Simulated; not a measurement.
# AlN: stress in a strained cell

Aim: deform AlN (equal xy, yz and zx engineering shear strains of +2 %) and compute stress, forces and field gradients with LAPW, PAW and all-electron datasets made for the crystal.

Method: DFT PBEsol, scalar-relativistic.

**1. The system as given**

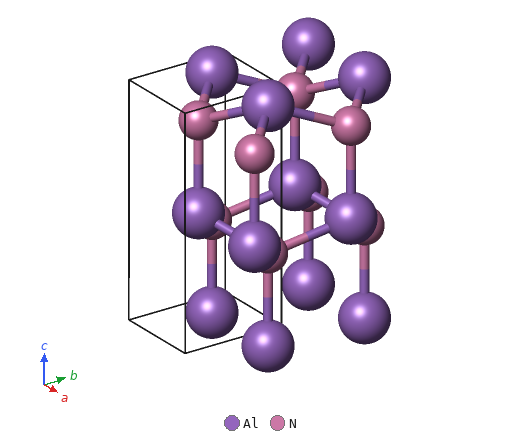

The starting structure, seen slightly off an axis (aluminium purple, nitrogen pink). 2×2×1 cells are drawn. Atoms on the faces are drawn again on the opposite ones.

As a file:

```cif
data_structure
_symmetry_space_group_name_H-M 'P6_3mc'
_symmetry_Int_Tables_number 186
_cell_length_a 3.1110
_cell_length_b 3.1110
_cell_length_c 4.9780
_cell_angle_alpha 90.000
_cell_angle_beta 90.000
_cell_angle_gamma 120.000
_cell_volume 41.72
loop_
_atom_site_label
_atom_site_type_symbol
_atom_site_symmetry_multiplicity
_atom_site_Wyckoff_symbol
_atom_site_fract_x
_atom_site_fract_y
_atom_site_fract_z
_atom_site_occupancy
Al1 Al 2 b 0.33333 0.66667 0.00000 1
N1 N 2 b 0.33333 0.66667 0.38500 1
```

The file gives the conventional cell by its symmetry; the runs use the cell typed in the input.

Atoms are numbered in the order of the input: Al1, Al2, N3, N4.

**2. After the deformation**

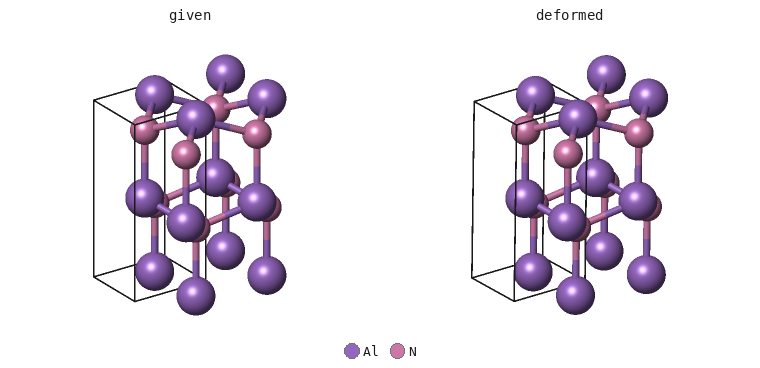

Given and deformed, at one scale.

Space group P6_3mc before, P1 after.

**3. Full-potential LAPW**

input.yaml

```yaml
crystal:
  lattice:
    - [3.1110021516, 0.0311100215, 0.0311100215]
    - [-1.5285590069, 2.6786518837, 0.0113870582]
    - [0.04978, 0.04978, 4.978]
  atoms:
    - { symbol: Al, position: [0.3333333333, 0.6666666667, 0.0] }
    - { symbol: Al, position: [0.6666666667, 0.3333333333, 0.5] }
    - { symbol: "N", position: [0.3333333333, 0.6666666667, 0.385] }
    - { symbol: "N", position: [0.6666666667, 0.3333333333, 0.885] }
kpoints:
  mp_grid: { grid: [10, 10, 6] }
  band_path:
    path:
      - [0.0, 0.0, 0.0]
      - [0.0, -0.5, 0.0]
      - [0.0, 0.0, 0.5]
      - [0.0, 0.0, 0.0]
      - [-0.5, 0.0, 0.0]
      - [-0.5, 0.5, -0.5]
      - [0.0, 0.0, 0.0]
      - [-0.5, 0.0, -0.5]
      - [-0.5, 0.5, 0.0]
    npoints: 5
scf:
  occupations: { method: fermi_dirac, width: 0.03 }
hamiltonian:
  xc: pbesol
  pseudopotentials: { kind: all_electron, lapw: { basis_error: 0.001 } }
output:
  forces: true
  stress: true
  eigenvalues: true
```

Command:

```console
$ dft run input.yaml --threads 1 --pin off --max-ram 4096MiB --backend cpu --events-out ev --progress --plain --runs-dir out
```

Standard output, shortened:

```text
LAPW: plane waves up to 10.102 Å⁻¹, error target 1.0e-3 eV per atom; small_component_spin mean_spin; N in spheres of 0.894 Å, 7 of its electrons in bands, Dirac shells []; Al in spheres of 0.973 Å, 11 of its electrons in bands, Dirac shells []
[...]
Pseudopotentials: kind: all_electron
Pseudopotential: Al, LAPW, valence charge 11, Koelling and Harmon's equation, gaussian nucleus
Pseudopotential: N, LAPW, valence charge 7, Koelling and Harmon's equation, gaussian nucleus
Functional definition: PBEsol
[...]
Crystal: 4 atoms, lattice volume = 41.712 Å³
Basis set: ecut = 388.7983167540294 eV, 713 PW (Γ), exchange–correlation at level 2
Bands: 22, of which v1, the nominal top of the filled ones, is band 18 counted from 1 (17 counted from 0)
Symmetry: 1 space group operations
Space group: P1 (ITA 1), of the structure as read, at distance tolerance 3.5e-5 Å
k-points: 304 of 600 (time reversal used)
[...]
SCF iter   1: F=—  HF=-16168.863989 eV  |F-HF|=—  |Δ(HF+E_count)|=         —  Δρ=1.48e-1  dr2=1.09e1  ethr=3.03e-2  ⟨swp⟩=2.0  Hψ=46077  notcnv=0
[...]
the basis was enlarged: its passes take 518.2 KiB over the memory plan, 1 of 1 planned eigensolver slots
[...]
SCF iter   8: F=-16164.240334 eV  HF=-16164.240334 eV  |F-HF|=1.06e-7  |Δ(HF+E_count)|=   1.17e-6  Δρ=1.23e-5  dr2=8.23e-8  ethr=7.95e-9  ⟨swp⟩=2.4  Hψ=19357  notcnv=0
[...]
NSCF: frozen V_eff on 41 k-points
SCF converged after 8 iterations
Free energy (F): -16164.240334 eV
[...]
E sigma→0 (E₀):  -16164.240334 eV
Fermi energy:    10.713300 eV
[...]
--- Forces (eV/Å), atoms counted from 1 ---
  atom   1  Al    -0.27804380    -0.09100943     0.19336881
  atom   2  Al     0.07999249    -0.10599142     0.18020722
  atom   3  N     -0.10840676     0.10590483    -0.17847864
  atom   4  N      0.30646325     0.09109205    -0.19511130
[...]
--- Stress (GPa, compression-positive) ---
        1.192279      -3.559710      -2.555172
       -3.559710       1.208282      -2.550870
       -2.555172      -2.550870      -0.760473
  P = ⅓ Tr σ = 0.5467 GPa (5.467 kbar)
--- Band table (eV; the first three rows and the last of 304) ---
  k-point 0: bands = ["-363.5110", "-363.5108", "-91.5598", "-91.5580", "-53.2591", "-53.2478", "-53.2389", "-53.2362", "-53.2308", "-53.2298", "-6.5751", "-4.3823", "2.5604", "7.6517", "7.7602", "8.3012", "8.4168", "8.6768", "12.7318", "15.1697", "19.1133", "19.4703"]
[...]
```

It took 4.1 min on 1 thread of Arm Neoverse V1, shared host; peak memory 1 GiB.

In short: pressure 0.55 GPa; gap 4.06 eV, direct at Γ; largest force 0.375 eV/Å.

**4. PAW on the default files**

input.yaml

```yaml
crystal:
  lattice:
    - [3.1110021516, 0.0311100215, 0.0311100215]
    - [-1.5285590069, 2.6786518837, 0.0113870582]
    - [0.04978, 0.04978, 4.978]
  atoms:
    - { symbol: Al, position: [0.3333333333, 0.6666666667, 0.0] }
    - { symbol: Al, position: [0.6666666667, 0.3333333333, 0.5] }
    - { symbol: "N", position: [0.3333333333, 0.6666666667, 0.385] }
    - { symbol: "N", position: [0.6666666667, 0.3333333333, 0.885] }
kpoints:
  mp_grid: { grid: [10, 10, 6] }
scf:
  occupations: { method: fermi_dirac, width: 0.03 }
hamiltonian:
  xc: pbesol
  pseudopotentials: { kind: paw }
output:
  forces: true
  stress: true
  eigenvalues: true
  efg: { contact_densities: true }
```

Command:

```console
$ dft run input.yaml --threads 1 --pin off --max-ram 4096MiB --backend cpu --events-out ev --progress --plain --runs-dir out
```

Standard output, shortened:

```text
[...]
Pseudopotentials: kind: paw
Pseudopotential: Al, paw, valence charge 3, recommended cutoff 420 eV (normal)
Pseudopotential: N, paw, valence charge 5, recommended cutoff 420 eV (normal)
[... 1 set-up line as earlier in the session ...]
[...]
Crystal: 4 atoms, lattice volume = 41.712 Å³
Basis set: ecut = 420 eV, 809 PW (Γ), exchange–correlation on 48×48×72 points (8 copies of the dense FFT grid, shifted against one another)
Bands: 12, of which v1, the nominal top of the filled ones, is band 8 counted from 1 (7 counted from 0)
[... 2 set-up lines as earlier in the session ...]
k-points: 304 of 600 (time reversal used)
[...]
SCF iter   1: F=—  HF=-1811.905264 eV  |F-HF|=—  |Δ(HF+E_count)|=         —  Δρ=1.04e-2  dr2=4.78e-2  ethr=1.77e-3  ⟨swp⟩=6.0  Hψ=24720  notcnv=0
[...]
       -2.553306      -2.548711      -0.635600
  P = ⅓ Tr σ = 0.6868 GPa (6.868 kbar)
--- PAW observables at the nuclei: V_zz in 10²¹ V/m², potentials from the cell's mean, atoms counted from 1 ---
  atom   1  Al V_zz =    +0.875135   η = 0.9561   by run symmetry: allowed
            electrostatic potential = -1231.353137 V   contact ρ = 10040.083014 e/Å³
  atom   2  Al V_zz =    +0.867924   η = 0.5508   by run symmetry: allowed
            electrostatic potential = -1231.347936 V   contact ρ = 10040.074191 e/Å³
  atom   3  N  V_zz =    +0.441470   η = 0.2147   by run symmetry: allowed
            electrostatic potential = -516.293420 V   contact ρ = 1402.631808 e/Å³
  atom   4  N  V_zz =    +0.499154   η = 0.2294   by run symmetry: allowed
            electrostatic potential = -516.295403 V   contact ρ = 1402.634215 e/Å³
--- Band table (eV; the first three rows and the last of 304) ---
  k-point 0: bands = ["-8.0972", "-5.9115", "1.0346", "6.1190", "6.2280", "6.7663", "6.8819", "7.1426", "11.1872", "13.6377", "17.5762", "17.9407"]
[...]
```

Wall time 20 s (1 thread of Arm Neoverse V1, shared host); peak memory 0.46 GiB.

Result: pressure 0.69 GPa; gap on the k mesh 4.04 eV; largest force 0.375 eV/Å; Vzz Al1 0.88 (η = 0.96), Al2 0.87 (η = 0.55), N3 0.44 (η = 0.21), N4 0.50 (η = 0.23) (10²¹ V/m²).

**5. All-electron PAW on datasets made for the crystal**

Edit input.yaml of step 4 so:

```diff
@@ -16,3 +16,3 @@
   xc: pbesol
-  pseudopotentials: { kind: paw }
+  pseudopotentials: { kind: all_electron, datasets: crystal }
 output:
```

Command:

```console
$ dft run input.yaml --threads 1 --pin off --max-ram 4096MiB --backend cpu --events-out ev --progress --plain --runs-dir out
```

Standard output, shortened:

```text
[...]
[... 1 set-up line as earlier in the session ...]
Pseudopotential: Al, paw, valence charge 11, recommended cutoff 380 eV (normal), Koelling and Harmon's equation, gaussian nucleus
Pseudopotential: N, paw, valence charge 5, recommended cutoff 380 eV (normal), Koelling and Harmon's equation, gaussian nucleus
[... 1 set-up line as earlier in the session ...]
[...]
Crystal: 4 atoms, lattice volume = 41.712 Å³
Basis set: ecut = 380 eV, 695 PW (Γ), exchange–correlation on 48×48×72 points (8 copies of the dense FFT grid, shifted against one another)
Bands: 12, of which v1, the nominal top of the filled ones, is band 8 counted from 1 (7 counted from 0)
[... 2 set-up lines as earlier in the session ...]
k-points: 304 of 600 (time reversal used)
[...]
       -2.555334      -2.550896      -0.762578
  P = ⅓ Tr σ = 0.5449 GPa (5.449 kbar)
  It holds what live shells' own plane waves past their cutoff add
--- PAW observables at the nuclei: V_zz in 10²¹ V/m², potentials from the cell's mean, atoms counted from 1 ---
  atom   1  Al V_zz =    +0.866955   η = 0.9304   by run symmetry: allowed
            electrostatic potential = -1229.788063 V   contact ρ = 10046.085622 e/Å³
  atom   2  Al V_zz =    +0.865805   η = 0.5461   by run symmetry: allowed
            electrostatic potential = -1229.784922 V   contact ρ = 10046.077125 e/Å³
  atom   3  N  V_zz =    +0.431976   η = 0.2345   by run symmetry: allowed
            electrostatic potential = -515.510333 V   contact ρ = 1402.872546 e/Å³
  atom   4  N  V_zz =    +0.491757   η = 0.2479   by run symmetry: allowed
            electrostatic potential = -515.512107 V   contact ρ = 1402.875008 e/Å³
--- Band table (eV; the first three rows and the last of 304) ---
  k-point 0: bands = ["-6.5751", "-4.3822", "2.5605", "7.6517", "7.7602", "8.3013", "8.4168", "8.6768", "12.7319", "15.1697"]
[...]
```

It took 68 s on 1 thread of Arm Neoverse V1, shared host; peak memory 1.3 GiB.

Read from it: pressure 0.54 GPa; gap on the k mesh 4.06 eV; largest force 0.375 eV/Å; Vzz Al1 0.87 (η = 0.93), Al2 0.87 (η = 0.55), N3 0.43 (η = 0.23), N4 0.49 (η = 0.25) (10²¹ V/m²).

**6. Side by side**

Stress (GPa, compression positive):

```tsv
method	xx	yy	zz	yz	xz	xy
LAPW	1.19	1.21	-0.76	-2.55	-2.56	-3.56
PAW	1.34	1.35	-0.64	-2.55	-2.55	-3.56
crystal datasets	1.19	1.21	-0.76	-2.55	-2.56	-3.56
```

Forces (eV/Å):

```tsv
atom	LAPW x	LAPW y	LAPW z	PAW x	PAW y	PAW z	crystal datasets x	crystal datasets y	crystal datasets z
Al1	-0.278	-0.091	0.193	-0.278	-0.091	0.193	-0.278	-0.091	0.194
Al2	0.080	-0.106	0.180	0.080	-0.106	0.179	0.080	-0.106	0.180
N3	-0.108	0.106	-0.178	-0.109	0.106	-0.178	-0.108	0.106	-0.178
N4	0.306	0.091	-0.195	0.307	0.091	-0.194	0.307	0.091	-0.195
```

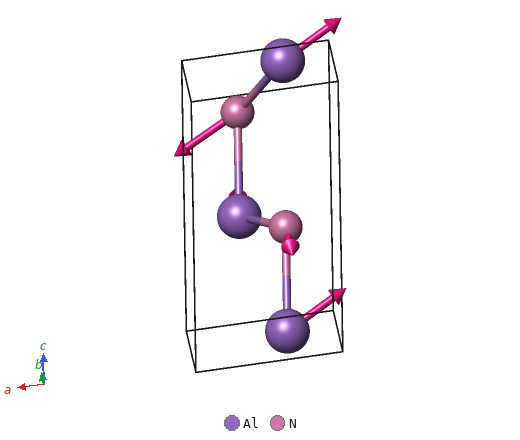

Forces of the LAPW run as arrows; the longest is 0.375 eV/Å.

| method | pressure (GPa) | gap on the k mesh (eV) | largest force (eV/Å) | Vzz Al1 (10²¹ V/m²) | Vzz Al2 (10²¹ V/m²) | Vzz N3 (10²¹ V/m²) | SCF cycles, by the record's count |
| --- | --- | --- | --- | --- | --- | --- | --- |
| LAPW | 0.55 | 4.06 | 0.375 | – | – | – | 8 |
| PAW | 0.69 | 4.04 | 0.375 | 0.88 | 0.87 | 0.44 | 6 |
| crystal datasets | 0.54 | 4.06 | 0.375 | 0.87 | 0.87 | 0.43 | 9 |

**7. Outcome**

| quantity | value |
| --- | --- |
| pressure | LAPW 0.55, PAW 0.69, crystal datasets 0.54 GPa |
| largest shear or deviatoric stress (LAPW) | 3.56 GPa |

What this shows: The largest part of the stress beyond the pressure is 3.56 GPa in size, in the xy component; the atoms are carried along and not relaxed. No run of the undeformed cell stands beside it, so pressure and stress hold what the given cell had before the change, as far as its symmetry allows. PAW: stress within 0.15 GPa of LAPW, forces within 1 meV/Å. Crystal datasets: stress within 0.01 GPa of LAPW, forces within 1 meV/Å.
